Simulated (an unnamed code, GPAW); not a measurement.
# Accuracy in the optics of NiS2 (model structure)

Aim: to see which settings the spectrum of NiS2 (model structure) depends on. The cell was made here by substitution or stacking, whether or not such a phase is known. The cell is first relaxed with the unnamed code.

Program: GPAW 26.7.0. Level of theory: DFT, RPBE, plane-wave PAW (GPAW data sets), scalar-relativistic, RPA, optical limit. Results are calculated unless marked as measured.

## 1. The starting structure

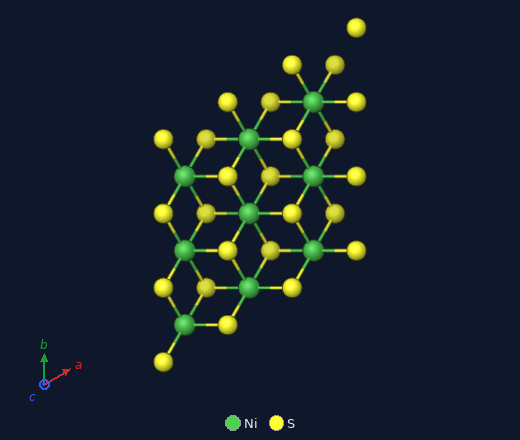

The cell as given, from above (nickel green, sulfur yellow). 3×3×1 cells are drawn. Bonds to atoms that aren't drawn are left out. Some periodic images of atoms are drawn too.

The cell holds 3 atoms: 1 Ni and 2 S. Its edges and angles: a = 3.573 Å, b = 3.573 Å, c = 28.647 Å, α = 90.0°, β = 90.0°, γ = 60.0°. All O replaced by S in a single layer of NiO2. Vacuum lies along c. The height across the vacuum is the one that the program set for its solve, not the one typed.

## 2. Relaxation

Spectra hang on bond lengths, so the cell is first brought to its minimum.

This step: DFT, RPBE, plane-wave PAW, default files, scalar-relativistic, relaxation (unnamed code).

File input.yaml:

```yaml
crystal:
  lattice:
    - [3.5732378597, 0.0, 0.0]
    - [1.7866189298, 3.0945147603, 0.0]
    - [0.0, 0.0, 17.90212731]
  atoms:
    - { symbol: Ni, position: [0.3333333333, 0.3333333333, 0.5], spin: 1.0 }
    - { symbol: S, position: [0.0, 0.0, 0.5676938] }
    - { symbol: S, position: [0.6666666667, 0.6666666667, 0.4323062] }
  periodic: [true, true, false]
magnetization:
  spin_polarized: true
kpoints:
  mp_grid: { grid: [7, 7, 1] }
scf:
  occupations: { method: fermi_dirac, width: 0.05 }
hamiltonian:
  xc: rpbe
output:
  forces: true
  stress: true
  write_density: true
  write_potential: true
  elf: true
  volumetric_format: npy
relax:
  f_tol: 0.02
  max_steps: 50
  cell: {}
```

Command:

```sh
> dft run input.yaml --threads 1 --pin off --max-ram 4096MiB --backend cpu --events-out ev --progress --plain --runs-dir out
```

Numbers of over 12 decimals in the logs are rounded to 6 here.

The log of the run:

```text
[...]
F+E_penalty+E_count = -7656.49692530 eV   max|allowed force component| = 8.184e-5 eV/Å   (the final SCF, on the basis selected at the relaxed cell)
  cell:  # Å, volume = 283.4761 Å³
    - [3.380258, 2.7308548595061104e-11, 0]
    - [1.690129, 2.927390, 0]
    - [0, 0, 28.647452]
  atoms:
    - { symbol: Ni, position: [0.333333, 0.333333, 0.312456] }
    - { symbol: S, position: [0, 0, 0.353477] }
    - { symbol: S, position: [0.666667, 0.666667, 0.271435] }
[key lines of the parts left out:]
SCF converged after 11 iterations
Magnetization: -0.0000 μB (15.0000 up, 15.0000 down)
Free energy (F): -7656.496925 eV
Fermi energy:    -5.475949 eV
P = ½ c Tr σ = 0.0077 N/m
```

Run time: 58 s. Hardware: 1 thread of Arm Neoverse V1, shared host; peak memory 0.54 GiB.

With the open boundary the program solves in a cell lengthened to 28.6 Å along the normal; volumes below are of that cell.

The steps of the relaxation:

| step | energy less that of the first step (eV) | largest force component (eV/Å) | volume (Å³) |
| --- | --- | --- | --- |
| 1 | 0.0000 | 1.0154 | 316.77 |
| 2 | -0.2373 | 0.3549 | 301.33 |
| 3 | -0.3000 | 0.2185 | 279.08 |
| 4 | -0.3077 | 0.0293 | 284.02 |
| 5 | -0.3078 | 0.0000 | 283.48 |
| 6* | -0.3067 | 0.0001 | 283.48 |

Relaxation steps marked * repeat the geometry before them on a plane-wave basis chosen anew for their cell, so energy and pressure can jump there.

The run keeps the 12 symmetry operations that it works with, so distortions that break them were not tested.

| cell as run | before | after | change |
| --- | --- | --- | --- |
| a (Å) | 3.573 | 3.380 | -5.4 % |
| b (Å) | 3.573 | 3.380 | -5.4 % |

The atoms that moved most (Å, along periodic axes as changes of fractional coordinates times the final cell, across vacuum about the mean position):

| atom | dx | dy | dz | length |
| --- | --- | --- | --- | --- |
| S2 | 0.000 | 0.000 | -0.037 | 0.037 |
| S3 | 0.000 | 0.000 | 0.037 | 0.037 |

The relaxed structure:

```cif
data_structure
_symmetry_space_group_name_H-M 'P 1'
_symmetry_Int_Tables_number 1
_cell_length_a 3.3803
_cell_length_b 3.3803
_cell_length_c 28.6475
_cell_angle_alpha 90.000
_cell_angle_beta 90.000
_cell_angle_gamma 60.000
_cell_volume 283.48
loop_
_atom_site_label
_atom_site_type_symbol
_atom_site_fract_x
_atom_site_fract_y
_atom_site_fract_z
_atom_site_occupancy
Ni1 Ni 0.33333 0.33333 0.31246 1
S2 S 0.00000 0.00000 0.35348 1
S3 S 0.66667 0.66667 0.27143 1
```

The relaxation ends with a largest force component of 8.2e-5 eV/Å. No moment survives the cycle: this start ends non-magnetic.

## 3. Ground state

First the ground state: is it a metal or has it a gap?

This step: DFT, RPBE, plane-wave PAW (GPAW data sets), scalar-relativistic, ground state (GPAW 26.7.0).

The cell differs from the one that the last finished run ended in (c 28.647 → 17.902 Å).

File gs.py:

```python
from ase import Atoms
from ase.dft.bandgap import bandgap
from gpaw import GPAW, PW, FermiDirac

atoms = Atoms(['Ni', 'S', 'S'],
              cell=[[3.380258350292, 0.000000000029, 0.000000000000],
                    [1.690129175121, 2.927389602722, 0.000000000000],
                    [0.000000000000, 0.000000000000, 17.902127310000]],
              scaled_positions=[[0.333333333333, 0.333333333333, 0.500000000000],
                                [1.000000000000, 1.000000000000, 0.565642672700],
                                [0.666666666667, 0.666666666667, 0.434357327300]],
              pbc=[True, True, False])
atoms.set_initial_magnetic_moments([1.0, 0.0, 0.0])
atoms.calc = GPAW(mode=PW(500), xc='RPBE', kpts={'size': (8, 8, 1), 'gamma': True},
                  occupations=FermiDirac(0.05), maxiter=150, txt='gs.txt')
print('energy (eV)', atoms.get_potential_energy())
print('Fermi level (eV)', atoms.calc.get_fermi_level())
print('valence electrons', atoms.calc.get_number_of_electrons())
print('gap (eV)', bandgap(atoms.calc, output=None)[0])
print('direct gap (eV)', bandgap(atoms.calc, direct=True, output=None)[0])
print('moments', atoms.get_magnetic_moments().round(3).tolist())
atoms.calc.write('gs.gpw')
```

Command:

```sh
> OMP_NUM_THREADS=1 python gs.py
```

The log of the run:

```text
__  _  _
 | _ |_)|_||  |
 |__||  | ||/\| - 26.7.0

Versions:
  Python: 3.12.14
  ASE:    3.29.0
  Numpy:  2.5.5
  Scipy:  1.18.1
  Libxc:  7.0.0

Input parameters:
  mode=PW(ecut=500.0),
  kpts=MonkhorstPack(size=(8, 8, 1), gamma=True),
  maxiter=150,
  occupations=Occupations(name='fermi-dirac', width=0.05, fixmagmom=False),
  xc=XC(name='RPBE')

Diagonalizing LCAO Hamiltonian
Converting LCAO to pw mode

[...]
|         19 |         3.783 |     0.000 |         3.783 |     0.000 |

Gap: 0.704 eV
Transition (v -> c):
  (s=0, k=0, n=13, [0.00, 0.00, 0.00]) -> (s=1, k=3, n=14, [0.25, 0.25, 0.00])
Direct/indirect transitions are different
Direct gap: 1.105 eV
Transition at: (s=0->1, k=3, n=13, [0.25, 0.25, 0.00])
vacuum-level: 3.313  # V

--- standard output ---
energy (eV) -15.031689
Fermi level (eV) -2.191536
valence electrons 28.0
gap (eV) 0.703970
direct gap (eV) 1.104971
moments [0.0, -0.0, -0.0]
[key lines of the parts left out:]
Converged in 19 steps
Free energy:     -15.031746
dipole moment: (5.749329, -9.231672, 0.000007)  # |e|*Ang
```

Read-outs, printed or worked out from the files:

```
energy                 : -15.03 eV
Fermi energy           : -2.192 eV
gap on the k-mesh      : 0.7040 eV
direct gap on the mesh : 1.105 eV
electrons              : 28
```

There is a gap, 0.70 eV on this mesh (points off the mesh can give less), so no carriers' term is needed.

## 4. Bands for the response

The response needs many more empty bands than the density does.

This step: DFT, RPBE, plane-wave PAW (GPAW data sets), scalar-relativistic, bands at fixed density (GPAW 26.7.0).

File nscf.py:

```python
from ase.dft.bandgap import bandgap
from gpaw import GPAW, FermiDirac

calc = GPAW('gs.gpw').fixed_density(kpts={'size': (24, 24, 1), 'gamma': True}, nbands=53, convergence={'bands': 47},
                                    occupations=FermiDirac(0.001), txt='nscf.txt')
print('gap (eV)', bandgap(calc, output=None)[0])
print('direct gap (eV)', bandgap(calc, direct=True, output=None)[0])
print('top band over the Fermi level (eV)', min(calc.get_eigenvalues(kpt=k)[46] for k in range(len(calc.get_ibz_k_points()))) - calc.get_fermi_level())
calc.write('full.gpw', mode='all')
```

Command:

```sh
> OMP_NUM_THREADS=1 python nscf.py
```

The log of the run:

```text
Diagonalizing LCAO Hamiltonian
Converting LCAO to pw mode
convergence criteria:
- Maximum integral of absolute [eigenst]ate change: 4e-08 eV^2 / valence electron
maximum number of iterations: 150

SCF iterations
|iter     |      energy | eigst |  dens |  magmom |
|iter:   1||             | +3.51 |       |  +0.0000|
|iter:   2||             | +2.26 |       |  +0.0000|
|iter:   3||             | +1.60 |       |  +0.0000|
[...]
|iter:  16||             | -7.02 |       |  +0.0000|
|iter:  17||             | -7.38 |       |  +0.0000|
|iter:  18||             | -7.75c|       |  +0.0000|
SCF steps: 18
  __  _  _
 | _ |_)|_||  |
 |__||  | ||/\| - 26.7.0

Versions:
  Python: 3.12.14
  ASE:    3.29.0
  Numpy:  2.5.5
  Scipy:  1.18.1
  Libxc:  7.0.0

Input parameters:
  mode=PW(ecut=500.0),
  convergence={'bands': 47},
  gpts=array([18, 18, 96]),
  kpts=MonkhorstPack(size=(24, 24, 1), gamma=True),
  maxiter=150,
  nbands=53,
  occupations=Occupations(name='fermi-dirac', width=0.001, fixmagmom=False),
  parallel={},
  xc=XC(name='RPBE')

--- standard output ---
gap (eV) 0.679938
direct gap (eV) 0.909010
top band over the Fermi level (eV) 18.646757
```

This step gave:

| Item | Value |
| --- | --- |
| gap on the k-mesh | 0.6799 eV |
| direct gap on the mesh | 0.9090 eV |

## 5. Dielectric function, RPA

Transitions between filled and empty bands, summed over the zone, give the optical response, so mesh, band count and broadening shape it.

The induced potential is part of this response.

This step: DFT, RPBE, plane-wave PAW (GPAW data sets), scalar-relativistic, RPA, optical limit (GPAW 26.7.0).

File df.py:

```python
from gpaw.response.df import DielectricFunction

df = DielectricFunction('full.gpw', frequencies={'type': 'nonlinear', 'domega0': 0.03, 'omega2': 8},
                        ecut=30,
                        eta=0.2,
                        nbands=47,
                        truncation='2D',
                        txt='df.txt')
for direction in ['x', 'z']:
    df.get_polarizability(xc='RPA', direction=direction, filename=f'df_{direction}.csv')
```

Command:

```sh
> OMP_NUM_THREADS=1 python df.py
```

The log of the run:

```text
Using integrator: PointIntegrator
NonLinearFrequencyDescriptor(from 0.000 to 87.150 eV, 528 points)
Nonperiodic BCs:  [False False  True]
Using integrator: PointIntegrator
NonLinearFrequencyDescriptor(from 0.000 to 87.150 eV, 528 points)
Nonperiodic BCs:  [False False  True]

Calculating chi0 body with:
    Ground state adapter containing:
    Number of spins: 2
    Number of kpoints: 576
    Number of irreducible kpoints: 61
    Number of completely occupied states: 14
    Number of partially occupied states: 14

    Linear response parametrization:
    q_c: [0.0, 0.0, 0.0]
[...]
Calculating chi0 optical extensions with:
    Ground state adapter containing:
    Number of spins: 2
    Number of kpoints: 576
    Number of irreducible kpoints: 61
    Number of completely occupied states: 14
    Number of partially occupied states: 14

    Linear response parametrization:
    Number of frequency points: 528
    Planewave cutoff: 30.0
    Number of bands: 47
    Number of planewaves: 81
    Broadening (eta): 0.2
Integrating chi0 head and wings.

Symmetries of q_c:
    Direct symmetries (Uq -> q): 6
    Indirect symmetries (TUq -> q): 6
In total 12 allowed symmetries.

61 groups of equivalent kpoints. 89.409722% reduction.

Integral kind: spectral function wings
```

Read-outs, printed or worked out from the files:

* static polarisability along x: 10.57 Å
* strongest absorbance peak: 1.453 eV
* peak absorbance: 10.29 %

The absorbance of the free sheet, E ∥ x has structure finer than the step of the table below, so its rows give means over 1 eV, whole bins alone (the curve runs from 0 to 18.6 eV). Peaks (eV: height): 1.5: 10.3, 8.2: 9.11, 11.9: 9.58.

Values under the direct gap are tails of Lorentzian lines. The absorbance of the free sheet, E ∥ x by photon energy; means over each step:

| photon energy (eV) | absorbance of the free sheet, E ∥ x (%) |
| --- | --- |
| 1 | 5.48 |
| 2 | 8.92 |
| 3 | 7.66 |
| 4 | 5.52 |
| 5 | 4.24 |
| 6 | 3.88 |
| 7 | 4.99 |
| 8 | 8.13 |
| 9 | 7.19 |
| 10 | 7.31 |
| 11 | 8.62 |
| 12 | 8.96 |
| 13 | 6.44 |
| 14 | 5.09 |
| 15 | 5.15 |
| 16 | 4.86 |
| 17 | 4.77 |
| 18 | 3.76 |

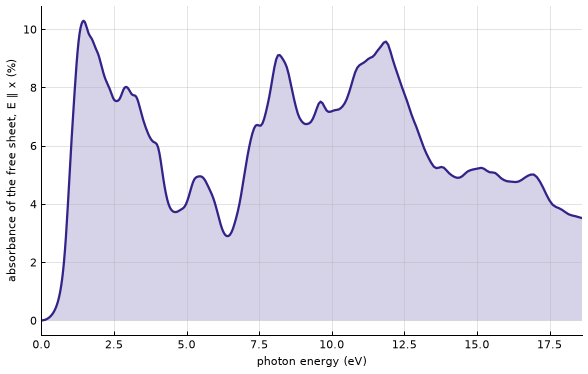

Absorbance of the free sheet, E ∥ x against photon energy.

## 6. Broadening, 0.02 eV

The broadening is typed; it stands in for lifetimes and for the finite mesh, and it sets peak heights.

Changes to df.py since step 5:

```diff
@@ -4,3 +4,3 @@
                         ecut=30,
-                        eta=0.2,
+                        eta=0.02,
                         nbands=47,
@@ -8,3 +8,3 @@
                         txt='df.txt')
-for direction in ['x', 'z']:
+for direction in ['x']:
     df.get_polarizability(xc='RPA', direction=direction, filename=f'df_{direction}.csv')
```

Command:

```sh
> OMP_NUM_THREADS=1 python df.py
```

The log of the run:

```text
Using integrator: PointIntegrator
NonLinearFrequencyDescriptor(from 0.000 to 87.150 eV, 528 points)
Nonperiodic BCs:  [False False  True]
Using integrator: PointIntegrator
NonLinearFrequencyDescriptor(from 0.000 to 87.150 eV, 528 points)
Nonperiodic BCs:  [False False  True]

Calculating chi0 body with:
    Ground state adapter containing:
    Number of spins: 2
    Number of kpoints: 576
    Number of irreducible kpoints: 61
    Number of completely occupied states: 14
    Number of partially occupied states: 14

    Linear response parametrization:
    q_c: [0.0, 0.0, 0.0]
[...]
Calculating chi0 optical extensions with:
    Ground state adapter containing:
    Number of spins: 2
    Number of kpoints: 576
    Number of irreducible kpoints: 61
    Number of completely occupied states: 14
    Number of partially occupied states: 14

    Linear response parametrization:
    Number of frequency points: 528
    Planewave cutoff: 30.0
    Number of bands: 47
    Number of planewaves: 81
    Broadening (eta): 0.02
Integrating chi0 head and wings.

Symmetries of q_c:
    Direct symmetries (Uq -> q): 6
    Indirect symmetries (TUq -> q): 6
In total 12 allowed symmetries.

61 groups of equivalent kpoints. 89.409722% reduction.

Integral kind: spectral function wings
```

Numbers from this step:

* static polarisability along x: 10.77 Å

The sum runs over mesh points 0.09 Å⁻¹ apart with no interpolation, so peaks are partly noise of the mesh; over so small a direct gap single mesh points weigh heavily, so ε∞, n and their changes from run to run can be far off.

The absorbance of the free sheet has structure finer than the step of the table below, so its rows give means over 1 eV, whole bins alone (the curve runs from 0 to 18.6 eV). Peaks (eV: height): base run 1.5: 10.3, 8.2: 9.11, 11.9: 9.58; broadening, 0.02 eV 1.2: 13.9, 1.3: 16.1, 1.5: 16.0, 1.7: 12.7, 2.0: 11.5, 8.1: 12.7, 11.9: 11.3.

The runs together. The absorbance of the free sheet by photon energy; means over each step:

| photon energy (eV) | base run (%) | broadening, 0.02 eV (%) |
| --- | --- | --- |
| 1 | 5.48 | 6.83 |
| 2 | 8.92 | 9.21 |
| 3 | 7.66 | 7.88 |
| 4 | 5.52 | 5.15 |
| 5 | 4.24 | 3.95 |
| 6 | 3.88 | 3.49 |
| 7 | 4.99 | 4.93 |
| 8 | 8.13 | 8.69 |
| 9 | 7.19 | 6.83 |
| 10 | 7.31 | 7.31 |
| 11 | 8.62 | 8.90 |
| 12 | 8.96 | 9.48 |
| 13 | 6.44 | 6.26 |
| 14 | 5.09 | 4.81 |
| 15 | 5.15 | 5.15 |
| 16 | 4.86 | 4.79 |
| 17 | 4.77 | 4.90 |
| 18 | 3.76 | 3.59 |

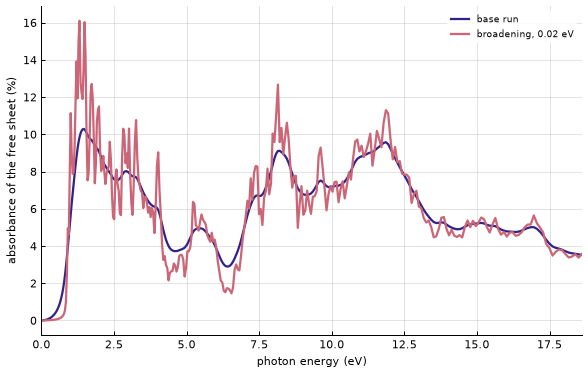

Absorbance of the free sheet, plotted against photon energy.

The static polarisability goes from 10.6 to 10.8 Å.

## 7. Fewer bands

Transitions reach only as high as the empty bands summed, and the bands left out also lower the static response.

Changes to df.py since step 6:

```diff
@@ -4,4 +4,4 @@
                         ecut=30,
-                        eta=0.02,
-                        nbands=47,
+                        eta=0.2,
+                        nbands=25,
                         truncation='2D',
```

Command:

```sh
> OMP_NUM_THREADS=1 python df.py
```

The log of the run:

```text
Using integrator: PointIntegrator
NonLinearFrequencyDescriptor(from 0.000 to 76.487 eV, 515 points)
Nonperiodic BCs:  [False False  True]
Using integrator: PointIntegrator
NonLinearFrequencyDescriptor(from 0.000 to 76.487 eV, 515 points)
Nonperiodic BCs:  [False False  True]

Calculating chi0 body with:
    Ground state adapter containing:
    Number of spins: 2
    Number of kpoints: 576
    Number of irreducible kpoints: 61
    Number of completely occupied states: 14
    Number of partially occupied states: 14

    Linear response parametrization:
    q_c: [0.0, 0.0, 0.0]
[...]
Calculating chi0 optical extensions with:
    Ground state adapter containing:
    Number of spins: 2
    Number of kpoints: 576
    Number of irreducible kpoints: 61
    Number of completely occupied states: 14
    Number of partially occupied states: 14

    Linear response parametrization:
    Number of frequency points: 515
    Planewave cutoff: 30.0
    Number of bands: 25
    Number of planewaves: 81
    Broadening (eta): 0.2
Integrating chi0 head and wings.

Symmetries of q_c:
    Direct symmetries (Uq -> q): 6
    Indirect symmetries (TUq -> q): 6
In total 12 allowed symmetries.

61 groups of equivalent kpoints. 89.409722% reduction.

Integral kind: spectral function wings
```

Numbers from this step:

```
static polarisability along x : 10.47 Å
strongest absorbance peak     : 1.454 eV
peak absorbance               : 10.26 %
```

The runs together. The absorbance of the free sheet by photon energy; read off at these points:

| photon energy (eV) | base run (%) | fewer bands (%) |
| --- | --- | --- |
| 0.0 | 0 | 0 |
| 1.0 | 5.53 | 5.52 |
| 1.5 | 10.2 | 10.2 |
| 2.0 | 9.01 | 9.02 |
| 3.0 | 7.95 | 8.02 |
| 4.0 | 5.99 | 6.03 |
| 5.0 | 4.04 | 4.08 |
| 5.5 | 4.94 | 4.99 |
| 6.0 | 3.94 | - |
| 7.0 | 5.06 | - |
| 8.0 | 8.55 | - |
| 8.2 | 9.11 | - |
| 9.0 | 6.80 | - |
| 10.0 | 7.18 | - |
| 11.0 | 8.79 | - |
| 11.9 | 9.53 | - |
| 12.0 | 9.30 | - |
| 13.0 | 6.41 | - |
| 14.0 | 5.10 | - |
| 15.0 | 5.21 | - |
| 16.0 | 4.79 | - |
| 17.0 | 4.98 | - |
| 18.0 | 3.75 | - |

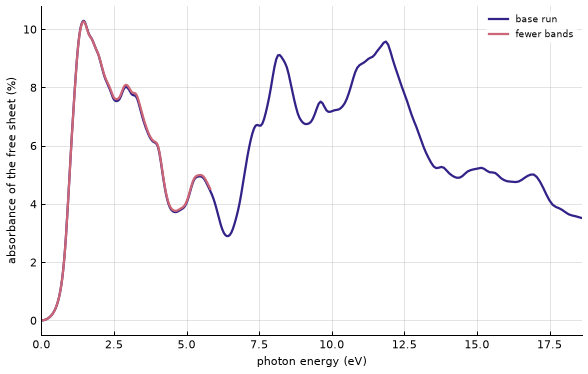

Absorbance of the free sheet against photon energy.

The static polarisability goes from 10.6 to 10.5 Å and the strongest peak stays at 1.45 eV.

(Continued in part 2 of 2.)

[Machine, clock and banner lines and Python warnings are left out of the logs.]

[Logs are printed without paths, hosts, clocks, repeated set-up lines and the standing remarks that a program may print on its own settings, such as how far it seeks lower states.]

[Hosts, paths, dates, database ids (printed as entryN), source tags and the programs' standing remarks are cut or masked in the printed files.]
